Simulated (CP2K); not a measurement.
**HNO (nitroxyl) at revPBE-D3(BJ)/TZV2P-MOLOPT-PBE-GTH (core potential)**

What is the energy change on altering one bond length of HNO (nitroxyl) at revPBE-D3(BJ)/TZV2P-MOLOPT-PBE-GTH (core potential)? 

Program for the calculation: CP2K 2026.2.

**The experiment to reproduce.**

NIST CCCBDB quotes, for the gas: dipole moment 1.67 D.

The results are compared with them further down.

## Step 1: The system as given

HNO: 3 atoms, total charge 0, spin state singlet. SMILES: `N=O`. Geometry: relaxed at PBE0-D4/def2-TZVP.

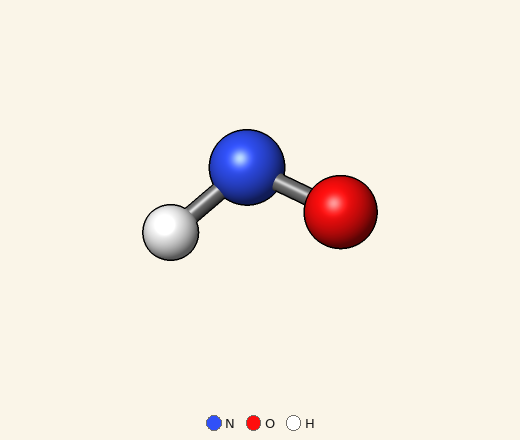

The structure, seen from a chosen angle (nitrogen blue, oxygen red, hydrogen white).

## Step 2: A single-point energy at revPBE-D3(BJ)/TZV2P-MOLOPT-PBE-GTH (core potential)

File job.inp:

```
&GLOBAL
   PROJECT job
   RUN_TYPE ENERGY
   PRINT_LEVEL MEDIUM
&END GLOBAL

&FORCE_EVAL
   METHOD QUICKSTEP
   &DFT
      BASIS_SET_FILE_NAME BASIS_MOLOPT_UZH
      POTENTIAL_FILE_NAME POTENTIAL_UZH
      CHARGE 0
      MULTIPLICITY 1
      &QS
         METHOD GPW
         EPS_DEFAULT 1.0E-10
      &END QS
      &MGRID
         CUTOFF 400
         REL_CUTOFF 50
         NGRIDS 4
      &END MGRID
      # no periodic images
      &POISSON
         PERIODIC NONE
         POISSON_SOLVER WAVELET
      &END POISSON
      # SCF settings
      &SCF
         SCF_GUESS ATOMIC
         EPS_SCF 1.0E-06
         MAX_SCF 30
         &OT ON
            MINIMIZER DIIS
            PRECONDITIONER FULL_ALL
         &END OT
         &OUTER_SCF
            EPS_SCF 1.0E-06
            MAX_SCF 10
         &END OUTER_SCF
      &END SCF
      &XC
         &XC_FUNCTIONAL
            &PBE
               PARAMETRIZATION REVPBE
            &END PBE
         &END XC_FUNCTIONAL
         &VDW_POTENTIAL
            POTENTIAL_TYPE PAIR_POTENTIAL
            &PAIR_POTENTIAL
               TYPE DFTD3(BJ)
               PARAMETER_FILE_NAME dftd3.dat
               REFERENCE_FUNCTIONAL revPBE
               R_CUTOFF 15
            &END PAIR_POTENTIAL
         &END VDW_POTENTIAL
      &END XC
      &PRINT
         &MOMENTS
            PERIODIC F
            REFERENCE COM
            MAX_MOMENT 1
         &END MOMENTS
         &MO_CUBES
            NLUMO 3
            NHOMO -1
            WRITE_CUBE F
         &END MO_CUBES
         &HIRSHFELD OFF
         &END HIRSHFELD
      &END PRINT
   &END DFT
   # atoms, cell and kinds
   &SUBSYS
      &CELL
         ABC [angstrom] 11.2 11.2 11.2
         PERIODIC NONE
      &END CELL
      &COORD
         UNIT bohr
         N     -0.5361153     0.5910874    -0.2214003
         O      1.4273101     0.7505992     0.8626600
         H     -0.8911948    -1.3416678    -0.6412786
      &END COORD
      &TOPOLOGY
         &CENTER_COORDINATES
         &END CENTER_COORDINATES
      &END TOPOLOGY
      &KIND N
         BASIS_SET TZV2P-MOLOPT-PBE-GTH-q5
         POTENTIAL GTH-PBE-q5
      &END KIND
      &KIND O
         BASIS_SET TZV2P-MOLOPT-PBE-GTH-q6
         POTENTIAL GTH-PBE-q6
      &END KIND
      &KIND H
         BASIS_SET TZV2P-MOLOPT-PBE-GTH-q1
         POTENTIAL GTH-PBE-q1
      &END KIND
   &END SUBSYS
&END FORCE_EVAL
```

The run is started by

```sh
OMP_NUM_THREADS=1 cp2k.psmp -i job.inp -o job.out
```

What it wrote:

```text
CP2K| version string:                                       CP2K version 2026.2
[...]
 GLOBAL| Method name                                                        CP2K
[...]
 GLOBAL| Run type                                                         ENERGY
[...]
 DFT| Spin restricted Kohn-Sham (RKS) calculation                            RKS
 DFT| Multiplicity                                                             1
[...]
 DFT| Charge                                                                   0
[...]
 FUNCTIONAL| PBE:
[...]
 QS| Method:                                                                 GPW
[...]
 QS| Density cutoff [a.u.]:                                                200.0
[...]
 QS| Relative density cutoff [a.u.]:                                        25.0
[...]
                             - Atoms:                                          3
[...]
                             - Spherical basis functions:                     72
[...]
 Number of electrons:                                                         12
[...]
     1 OT DIIS     0.15E+00    1.9     0.23047860       -24.5248144790 -2.45E+01
[...]
    30 OT DIIS     0.15E+00    1.7     0.00000091       -26.4971776072 -4.34E-11
  *** SCF run converged in    30 steps ***
[...]
  Overlap energy of the core charge distribution:               0.00000004432992
  Self energy of the core charge distribution:                -67.79548203390161
  Core Hamiltonian energy:                                     19.48855821997296
  Hartree energy:                                              28.13037335778870
  Exchange-correlation energy:                                 -6.31875592322140
  Dispersion energy:                                           -0.00187127213297
  Total energy:                                               -26.49717760716439
[...]
                     Mulliken Population Analysis
 #  Atom  Element  Kind  Atomic population                           Net charge
       1     N        1          4.709947                              0.290053
       2     O        2          6.297333                             -0.297333
       3     H        3          0.992720                              0.007280
 # Total charge                             12.000000                 -0.000000
[...]
  Dipole moment [Debye]
    X= -0.5205759E+00 Y= -0.1346199E+01 Z= -0.4405803E+00  Total=      1.5090931
[...]
 WARNING : did not converge in ot_eigensolver
 number of iterations          299  exceeded maximum
 current gradient / target gradient   3.7161019837202414E-003  /    1.0000000000000001E-005
[...]
 HOMO - LUMO gap [eV] :    1.251696
 ENERGY| Total FORCE_EVAL ( QS ) energy [hartree]            -26.497177607164389
[...]
```

Wall time 52 s (1 thread of Arm Neoverse V2, shared host); peak memory 0.92 GiB.

## Step 3: The distorted shape

job.inp: that of step 2 with these lines changed.

```diff
@@ -1,9 +1,3 @@
-&GLOBAL
-   PROJECT job
-   RUN_TYPE ENERGY
-   PRINT_LEVEL MEDIUM
-&END GLOBAL
-
 &FORCE_EVAL
-   METHOD QUICKSTEP
+   METHOD Quickstep
    &DFT
@@ -11,4 +5,2 @@
       POTENTIAL_FILE_NAME POTENTIAL_UZH
-      CHARGE 0
-      MULTIPLICITY 1
       &QS
@@ -22,3 +14,2 @@
       &END MGRID
-      # no periodic images
       &POISSON
@@ -27,3 +18,2 @@
       &END POISSON
-      # SCF settings
       &SCF
@@ -32,3 +22,3 @@
          MAX_SCF 30
-         &OT ON
+         &OT
             MINIMIZER DIIS
@@ -38,3 +28,3 @@
             EPS_SCF 1.0E-06
-            MAX_SCF 10
+            MAX_SCF 8
          &END OUTER_SCF
@@ -72,6 +62,5 @@
    &END DFT
-   # atoms, cell and kinds
    &SUBSYS
       &CELL
-         ABC [angstrom] 11.2 11.2 11.2
+         ABC 11.4 11.4 11.4
          PERIODIC NONE
@@ -79,6 +68,5 @@
       &COORD
-         UNIT bohr
-         N     -0.5361153     0.5910874    -0.2214003
-         O      1.4273101     0.7505992     0.8626600
-         H     -0.8911948    -1.3416678    -0.6412786
+         N     -0.227324     0.619652    -0.050496
+         O      0.811676     0.704062     0.523164
+         H     -0.471600    -0.709980    -0.339350
       &END COORD
@@ -102 +90,6 @@
 &END FORCE_EVAL
+&GLOBAL
+   PROJECT job
+   RUN_TYPE ENERGY
+   PRINT_LEVEL MEDIUM
+&END GLOBAL
```

The run is started by

```sh
OMP_NUM_THREADS=1 cp2k.psmp job.inp > job.out
```

What it wrote:

```text
CP2K| version string:                                       CP2K version 2026.2
[...]
 GLOBAL| Method name                                                        CP2K
[...]
 GLOBAL| Run type                                                         ENERGY
[...]
 DFT| Spin restricted Kohn-Sham (RKS) calculation                            RKS
 DFT| Multiplicity                                                             1
[...]
 DFT| Charge                                                                   0
[...]
 FUNCTIONAL| PBE:
[...]
 QS| Method:                                                                 GPW
[...]
 QS| Density cutoff [a.u.]:                                                200.0
[...]
 QS| Relative density cutoff [a.u.]:                                        25.0
[...]
                             - Atoms:                                          3
[...]
                             - Spherical basis functions:                     72
[...]
 Number of electrons:                                                         12
[...]
     1 OT DIIS     0.15E+00    2.2     0.19521086       -24.9662694356 -2.50E+01
[...]
    26 OT DIIS     0.15E+00    1.9     0.00000089       -26.4779391453 -3.33E-11
  *** SCF run converged in    26 steps ***
[...]
  Overlap energy of the core charge distribution:               0.00000002592856
  Self energy of the core charge distribution:                -67.79548203390161
  Core Hamiltonian energy:                                     19.17901439523650
  Hartree energy:                                              28.35597324839566
  Exchange-correlation energy:                                 -6.21531658582055
  Dispersion energy:                                           -0.00212819512501
  Total energy:                                               -26.47793914528644
[...]
                     Mulliken Population Analysis
 #  Atom  Element  Kind  Atomic population                           Net charge
       1     N        1          4.836259                              0.163741
       2     O        2          6.180139                             -0.180139
       3     H        3          0.983601                              0.016399
 # Total charge                             12.000000                  0.000000
[...]
  Dipole moment [Debye]
    X= -0.1367413E+00 Y= -0.5601833E+00 Z= -0.1401240E+00  Total=      0.5934124
[...]
 WARNING : did not converge in ot_eigensolver
 number of iterations          299  exceeded maximum
 current gradient / target gradient   8.8781566117867791E-004  /    1.0000000000000001E-005
[...]
 HOMO - LUMO gap [eV] :    1.389656
 ENERGY| Total FORCE_EVAL ( QS ) energy [hartree]            -26.477939145286442
[...]
```

It took 51 s on 1 thread of Arm Neoverse V2, shared host; peak memory 1.1 GiB.

## Step 4: Results

Level: revPBE-D3(BJ)/TZV2P-MOLOPT-PBE-GTH (core potential).

| quantity | value |
| --- | --- |
| first shape: total energy | -26.49718 Eh |
| first shape: dipole moment | 1.51 D |
| first shape: HOMO energy | -5.39 eV |
| first shape: LUMO energy | -4.14 eV |
| first shape: HOMO–LUMO gap | 1.25 eV |
| first shape: dispersion energy | -4.91 kJ/mol |
| distorted shape: total energy | -26.47794 Eh |
| distorted shape: dipole moment | 0.59 D |
| distorted shape: HOMO energy | -5.77 eV |
| distorted shape: LUMO energy | -4.38 eV |
| distorted shape: HOMO–LUMO gap | 1.39 eV |
| distorted shape: dispersion energy | -5.59 kJ/mol |
| energy change with the N1–H3 bond stretched from 1.063 to 1.382 Å | 0.524 eV |

What this shows: With the N1–H3 bond stretched from 1.063 to 1.382 Å the energy rises by 0.52 eV (50.5 kJ/mol). The first shape isn't relaxed at this level, so the change isn't measured from a minimum. Experiment gives 1.67 D for the dipole moment (NIST CCCBDB), so the computed value is 0.16 D (10 %) too low.
